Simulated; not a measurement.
# Density of states and valence spectrum of 1T-TiS₂ trilayer

1T-TiS₂ trilayer, with a = 3.412 Å in the plane. Computed with PBEsol (a plane-wave cutoff of 420 eV and 12 × 12 × 1 k-points). Each shell's density of states is weighted with its atomic cross section and its angular factor (linearly polarised light, analyser at 10°) and broadened (Gaussian of 0.2 eV, Lorentzian of 0.2 eV growing by 0.03 eV per eV of depth). Atoms further below the surface count less.

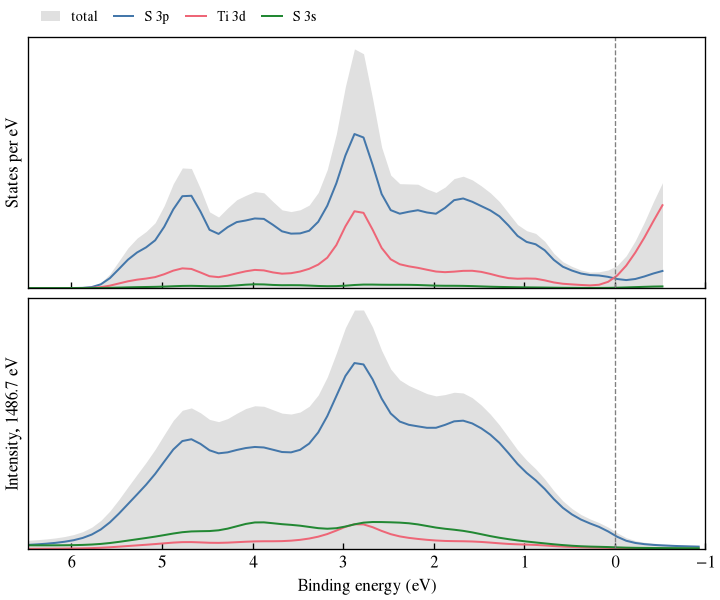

Of the filled states in the plot 21 % are Ti 3d, but they give 7 % of the intensity that these states yield at 1486.7 eV, since their cross section per electron is small. In the plot the spectrum peaks at 2.8 eV (S 3p, 77 %), 4.0 eV (S 3p, 71 %) and 4.7 eV (S 3p, 77 %). Another strong line lies outside the plot: S 3s at 12.1 eV.

The levels are Kohn–Sham ones, so measured peaks can lie elsewhere, and satellites and background are missing. By the usual oxidation states every shell is full or empty here, so PBEsol may have closed a gap that the real material has.

The run (SCF, states at listed k-points, fields at the nuclei and DOS, PBEsol, TiS2, 9 atoms, k-mesh 12×12×1, cutoff 420 eV) took 28 s on 2 threads of Arm Neoverse V1, shared host.
